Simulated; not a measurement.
## Single-point calculation, with input and output: CsEuCl3

- system: CsEuCl3 (P4mm, 5 atoms in the cell)
- method: DFT PBEsol, scalar-relativistic, plane waves, PAW, spin-polarised

The structure derives from an entry of the Crystallography Open Database. It belongs to a series of runs on one base structure; here: band edges sought over the zone. Figures and captions count atoms from 1; the log counts them from 0 in places.

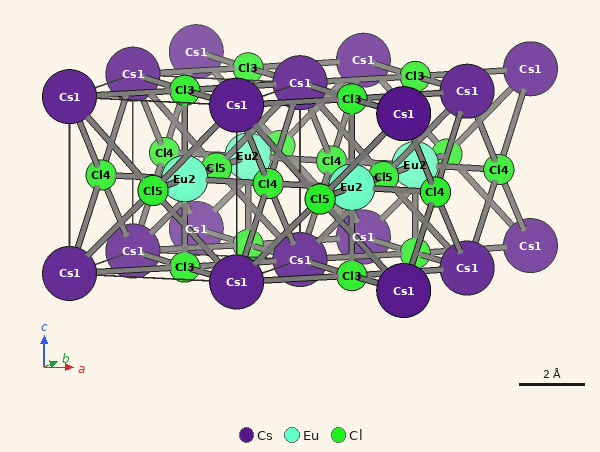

**Figure 1.** The structure (ball-and-stick view of the cell of the calculation, repeated 2 × 2 × 1, seen slightly off an axis; atoms are numbered from 1 in the order of the input). An atom can appear more than once, as a periodic image.

Key numbers:

| quantity | value |
| --- | --- |
| outcome | converged |
| space group (tolerance 0.01 Å) | P4mm (99) |
| electrons treated | 47 |
| free energy | −17443.8049 eV |
| Fermi energy | 7.090 eV |
| gap on the k-point mesh | 0.54 eV |
| gap on the band path | 0.54 eV |
| net moment of the cell | 7.00 μB |
| integrated absolute moment | 7.08 μB |
| pressure | −0.02 GPa |
| largest force (length of the vector) | 0.005 eV/Å |
| hardware | 8 threads of Arm Neoverse V1, 24 GiB of memory available, shared host |
| wall time | 19 s (CPU time 2.3 min) |
| peak memory | 0.87 GiB |

Remarks:

The electronic state found may not be the lowest one. The program warns: the state was not tested for a lower one. Semilocal DFT without U tends to delocalise the f electrons of such compounds and to underestimate the gap.

The input:
```yaml
crystal:
  lattice:
    - [5.5509337399, 0.0, 0.0]
    - [0.0, 5.5509337399, 0.0]
    - [0.0, 0.0, 5.5417578821]
  atoms:
    - { symbol: Cs, position: [0.0, 0.0, 0.0013308833] }
    - { symbol: Eu, position: [0.5, 0.5, 0.4981435993], spin: 7.46 }
    - { symbol: Cl, position: [0.5, 0.5, 0.9976973719] }
    - { symbol: Cl, position: [0.0, 0.5, 0.4944140728] }
    - { symbol: Cl, position: [0.5, 0.0, 0.4944140728] }
basis:
  ecutwfc: 420
  xc_grid: 2
kpoints:
  mp_grid: { grid: [6, 6, 6] }
  band_path: { path: [VBM, CBM], npoints: 2 }
hamiltonian:
  xc: pbesol
scf:
  occupations: { method: gaussian, width: 0.02 }
  lower_state_search: "off"
output:
  forces: true
  stress: true
  eigenvalues: true
  populations: true
  hubbard: { sites: [{ species: Eu, l: f }] }
magnetization:
  spin_polarized: true
checkpoint:
  read: start.run
  write: ck
  compress: false
  write_wavefunctions: false
  write_every: 100000
```

Launched with:
```bash
dft run input.yaml --threads 8 --pin off --max-ram 14336MiB --backend cpu --events-out ev --progress --plain --runs-dir out
```

The program's output:
```
Eu: projections on atomic orbitals take those of the free atom [Kr 4d10] 4f7 5s2 5p6 5d0 6s2, of charge +0.00 (hamiltonian.pseudopotentials.projection_atoms); the dataset's partial waves leave at most 1.0e-3 of an orbital's norm unspanned inside its sphere
Engine: dft, aarch64-unknown-linux-gnu
Pseudopotentials: kind: paw
Pseudopotential: Cs, paw, valence charge 9, recommended cutoff 420 eV (normal), Cs.paw
Pseudopotential: Eu, paw, valence charge 17, recommended cutoff 420 eV (normal), Eu.paw
Pseudopotential: Cl, paw, valence charge 7, recommended cutoff 420 eV (normal), Cl.paw
Functional definition: PBEsol
  exchange = pbesol_x
  correlation = pbesol_c
Crystal: 5 atoms, lattice volume = 170.757 Å³
Basis set: ecut = 420 eV, 3335 PW (Γ), exchange–correlation on 80×80×80 points (8 copies of the dense FFT grid, shifted against one another)
Bands: 33, of which v1, the nominal top of the filled ones, is band 24 counted from 1 (23 counted from 0)
Symmetry: 8 space group operations
Space group: P4mm (ITA 99), of the structure as read, at distance tolerance 5.5e-5 Å
Magnetic group: BNS 99.163 (UNI 823), of the structure as read, at distance tolerance 5.5e-5 Å
k-points: 40 of 216 (time reversal used)
Non-local potential: Cs, projectors of the file, l = 0: 3, l = 1: 2, l = 2: 2, l = 3: 2
Non-local potential: Eu, projectors of the file, l = 0: 3, l = 1: 2, l = 2: 2, l = 3: 3
Non-local potential: Cl, projectors of the file, l = 0: 2, l = 1: 2, l = 2: 2
PAW form: soft (Blöchl's): semilocal exchange-correlation on the pseudo side does not see the compensation charge
PAW frozen core: Cs, regenerated for the run's functional, and the local potential with it (the file was generated under x = pbe(κ = 0.804, μ = 0.2195149727645171), c = pbe(β = 0.06672455060314922))
PAW frozen core: Eu, regenerated for the run's functional, and the local potential with it (the file was generated under x = pbe(κ = 0.804, μ = 0.2195149727645171), c = pbe(β = 0.06672455060314922))
PAW frozen core: Cl, regenerated for the run's functional, and the local potential with it (the file was generated under x = pbe(κ = 0.804, μ = 0.2195149727645171), c = pbe(β = 0.06672455060314922))
PAW one-centre angular grid: Cs, 194 points (default); XC on 64 Gauss nodes
PAW one-centre angular grid: Eu, 590 points (default); XC on 64 Gauss nodes
PAW one-centre angular grid: Cl, 110 points (default); XC on 64 Gauss nodes
Initial density: read from a saved state, or passed on in memory by an earlier SCF of this step, an earlier step, the calling program or the single point that the run made first
Starting moments: Σ|m| = 7.46 μB on 1 of 5 sites; this step starts from the density that it was given
Initial wavefunctions: pseudopotential atomic-orbital guess
Functional: x = pbesol(κ = 0.804, μ = 0.12345679012345678), c = pbesol(β = 0.046)
iter 1 solved again at ethr=3.81e-7 eV; its pass at ethr=3.10e-3 eV (dr2=1.79e-4 eV) is discarded
SCF iter   1: F=—  HF=-17443.804889 eV  |F-HF|=—  |Δ(HF+E_count)|=         —  Δρ=4.35e-7 (↑2.84e-7 ↓4.35e-7)  dr2=1.12e-9  dr2_m=4.80e-11  M=7.000 μB ∫|m|=7.078 μB  β_m=0.30  ethr=3.81e-7  ⟨swp⟩=4.5  Hψ=21747  notcnv=0
eigensolver tolerance schedule: the retry pair's looser diagonalisation over-reported the residual by 160369.43 of it (diagonalisation noise at an unbounded share of the residual, at the tolerance the schedule requests for it); recorded, not acted on — ethr = c·dr2/N_el stays at c = 1.0e-1
preconditioner: auto → Resta (q_TF=auto, 2.200 Å⁻¹)  ε∞=3.9  [insulator: Δε(μ)=0.536 eV  Ē_g=10.107 eV  σ=0.020 eV  W_gap=1.00  n_scr=26 (ndim 8)  ℏωp=17.3 eV  f_vac=0.059  D(μ)=0.00/eV (n_scr^D=0)  ε∞_Penn≈3.9]
spin=Collinear: Resta preconditioning applied to the charge; magnetization (m = ρ↑ − ρ↓) channel mixes plain (no charge-response kernel on spin).
SCF iter   2: F=—  HF=-17443.804889 eV  |F-HF|=—  |Δ(HF+E_count)|=   2.85e-7  Δρ=2.02e-7 (↑2.02e-7 ↓1.31e-7)  dr2=2.08e-10  dr2_m=2.02e-11  M=7.000 μB ∫|m|=7.078 μB  β_m=0.25  ethr=2.38e-12  ⟨swp⟩=9.1  Hψ=14111  notcnv=0
SCF iter   3: F=-17443.804889 eV  HF=-17443.804889 eV  |F-HF|=7.28e-11  |Δ(HF+E_count)|=  4.37e-11  Δρ=1.02e-7 (↑7.80e-8 ↓1.02e-7)  dr2=7.52e-11  dr2_m=3.77e-12  M=7.000 μB ∫|m|=7.078 μB  ethr=1.00e-12  ⟨swp⟩=1.0  Hψ=5816  notcnv=0
SCF 1 converged in 3 iterations: F = -17443.804889 eV  dr2 = 7.52e-11
  greatest PAW one-centre occupation: 1.000 electrons in one spin orbital (limit 2), on the Eu atom at site 1 (counted from 0), in its partial waves of l = 0
NSCF: frozen V_eff on 40 k-points
NSCF: frozen V_eff on 40 k-points
NSCF: frozen V_eff on 32 k-points
NSCF: frozen V_eff on 5 k-points
NSCF: frozen V_eff on 5 k-points
NSCF: frozen V_eff on 5 k-points
NSCF: frozen V_eff on 5 k-points
NSCF: frozen V_eff on 5 k-points
NSCF: frozen V_eff on 3 k-points
SCF converged after 3 iterations
Magnetization: 7.0000 μB (27.0000 up, 20.0000 down)
Absolute magnetization: 7.0780 μB (∫|ρ↑−ρ↓|, with the PAW one-centre terms)
Spin contamination: 0.0064 ħ² per cell (⟨S²⟩ above its minimum at these occupations)
Per-site moments (μB) at R_I (Å): [(0.0034313362851396308, 1.6066349711226982), (6.779112126466054, 1.1419674984460217), (-0.00952858956771025, 1.1419674984460217), (-0.009454110986830144, 1.1449118273228789), (-0.009454110986831646, 1.1449118273228789)]
Free energy (F): -17443.804889 eV
Harris-Foulkes:  -17443.804889 eV  (|F-HF|=7.28e-11)
Internal energy: -17443.804889 eV  (E = F + TS)
E sigma→0 (E₀):  -17443.804889 eV
Fermi energy:    7.090356 eV
--- Per-component energies (eV) ---
  E_band       = -184.244354
  E_kinetic    = 977.997005
  E_local      = -3846.934355  (includes V_loc(G=0)·N_el)
  E_nonlocal   = 599.699187
  E_hartree    = 1510.503127
  E_xc         = -667.226872
  E_vxc        = -693.486419  (∫ρ·V_xc dr)
  E_paw        = -13199.815404  (= ΣΔE_a)
  E_vpaw       = -242.526708  (= ΣTr[D̂ρ^β])
  E_aug_tail   = 0.000277  (compensation charges beyond the density's cutoff)
  E_ewald      = -2818.994142
  E_core_change = 0.966287  (= ΣΔE_core)
  E_smearing   = -0.000000  (= −TS)
  E_closure    = 0.000000  (closes the sum)
  Σ components = -17443.804889   (vs F -17443.804889, Δ=0.00e0)
--- Forces (eV/Å), atoms counted from 1 ---
  atom   1  Cs     0.00000000     0.00000000     0.00315832
  atom   2  Eu     0.00000000     0.00000000    -0.00473312
  atom   3  Cl     0.00000000     0.00000000    -0.00369789
  atom   4  Cl     0.00000000     0.00000000     0.00263590
  atom   5  Cl     0.00000000     0.00000000     0.00263590
  max |Σ_I F_I| component: 8.97e-7 eV/Å
--- Stress (GPa, compression-positive) ---
       -0.048757       0.000000       0.000000
        0.000000      -0.048757       0.000000
        0.000000       0.000000       0.043070
  P = ⅓ Tr σ = -0.0181 GPa (-0.181 kbar)
--- Band table (eV; the first three rows and the last of 80) ---
  k-point 0 ↑: bands = ["-34.7668", "-16.7692", "-13.7559", "-13.7535", "-13.7535", "-10.3095", "-10.0822", "-10.0784", "-3.5584", "-3.5584", "-3.5577", "1.2660", "1.2660", "1.2698", "1.8328", "1.8328", "1.8354", "2.0659", "2.0659", "2.0670", "6.6582", "6.7168", "6.7172", "6.7172", "6.8209", "6.8209", "6.8221", "7.3584", "7.5742", "7.5762", "7.5762", "8.6540", "8.6581"]
  k-point 1 ↑: bands = ["-34.7667", "-16.7686", "-13.8002", "-13.7531", "-13.7531", "-10.2746", "-10.0777", "-10.0144", "-3.5542", "-3.5538", "-3.5538", "1.1059", "1.2753", "1.2753", "1.7818", "1.7818", "1.8013", "1.8282", "2.0334", "2.0334", "6.6551", "6.6909", "6.6909", "6.7164", "6.7684", "6.8021", "6.8021", "7.6294", "7.6765", "7.8825", "7.8825", "8.8513", "8.8674"]
  k-point 2 ↑: bands = ["-34.7666", "-16.7673", "-13.8836", "-13.7525", "-13.7525", "-10.2478", "-10.0763", "-9.8361", "-3.5470", "-3.5446", "-3.5446", "0.6900", "1.3030", "1.3030", "1.5224", "1.6645", "1.6645", "1.7353", "1.9812", "1.9812", "6.6495", "6.6532", "6.6532", "6.7113", "6.7156", "6.7910", "6.7910", "7.7522", "8.3934", "8.5646", "8.5646", "9.2434", "9.3552"]
  k-point 39 ↓: bands = ["-31.6807", "-16.7611", "-12.0171", "-12.0056", "-12.0056", "-9.3427", "-9.3427", "-9.3351", "-3.6329", "-3.6317", "-3.6317", "0.1344", "0.8367", "0.8442", "1.0682", "1.0682", "1.0745", "2.3186", "2.3204", "2.3204", "9.0487", "9.0531", "9.0531", "9.3973", "10.9917", "10.9917", "10.9919", "11.1576", "11.1687", "11.1687", "11.3311", "11.3411", "11.3411"]
--- Löwdin populations: 5 sites ---
  site symbol       q [e]    m [muB]
     0     Cs      8.1525     0.0038
     1     Eu     16.7422     7.0005
     2     Cl      7.3285    -0.0114
     3     Cl      7.3312    -0.0114
     4     Cl      7.3312    -0.0114
  spilling = 0.002432 (of n_electrons = 47.000000)
--- Occupation matrices: 1 shell (Löwdin-built; ε = 2.00e-2, provisional) ---
  Eu1 f_4F: site group C4v (4mm)
  Eu1 f_4F up     Tr n = 6.9533  λ = 0.990 0.990 0.990 0.995 0.995 0.996 0.997  [7× z3 0.14 (T1u 0.43) E(0.57)]
  Eu1 f_4F dn     Tr n = 0.0427  λ = 0.000 0.004 0.004 0.004 0.010 0.010 0.010  [7× z3 0.14 (T1u 0.43) E(0.57)]
  Tr n, λ and their labels are of the run-group-symmetrised matrices; stabiliser: 8 of 16 elements of G0×{1,Θ} (closed), max defect 2.7e-15 at τ = 4.2e-3
```

File populations.tsv:
```
# site	symbol	l	j	q_up	q_dn
# orbitals = lowdin
# n_electrons = 47.000000
# spilling = 0.002432
# projection_atom_Eu: [Kr 4d10] 4f7 5s2 5p6 5d0 6s2
0	Cs	0_5S	-	0.985060	0.984773
0	Cs	0_6S	-	0.109593	0.106432
0	Cs	1_5P	-	2.983484	2.983150
1	Eu	0_5S	-	0.987452	0.989432
1	Eu	0_6S	-	0.196595	0.183950
1	Eu	1_5P	-	2.993313	2.989559
1	Eu	2_5D	-	0.740728	0.665259
1	Eu	3_4F	-	6.953276	0.042680
2	Cl	0_3S	-	0.909522	0.909186
2	Cl	1_3P	-	2.749027	2.760803
3	Cl	0_3S	-	0.909939	0.909605
3	Cl	1_3P	-	2.749959	2.761711
4	Cl	0_3S	-	0.909939	0.909605
4	Cl	1_3P	-	2.749959	2.761711
```

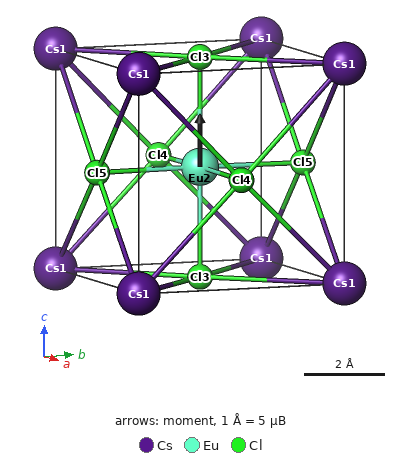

**Figure 2.** Magnetic moments of the sites as black arrows (ball-and-stick view of the cell of the calculation, seen slightly off an axis; atoms are numbered from 1 in the order of the input); small moments hardly show. The run is collinear, so the axis drawn is arbitrary. Site moments: Eu2 (6.78 μB). They are counted near the atoms and needn't add up to the moment of the cell.

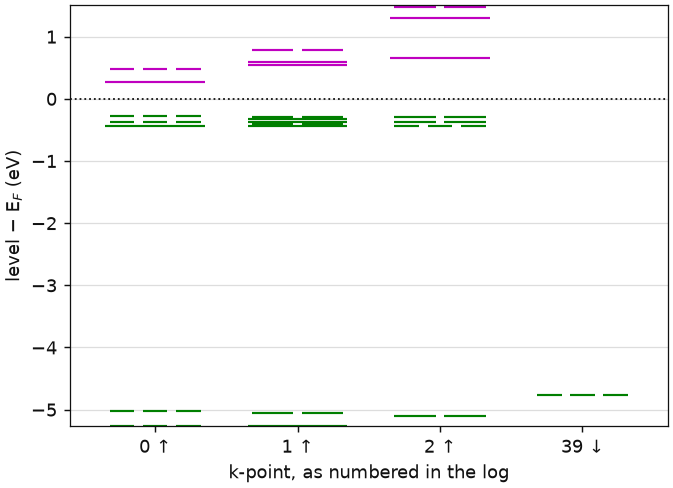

**Figure 3.** Kohn–Sham levels near the Fermi level (dotted) at the few k-points that the log prints; levels within 0.02 eV of each other stand side by side. Among these points the highest filled and lowest empty levels are 0.54 eV apart, which is the gap on the mesh.
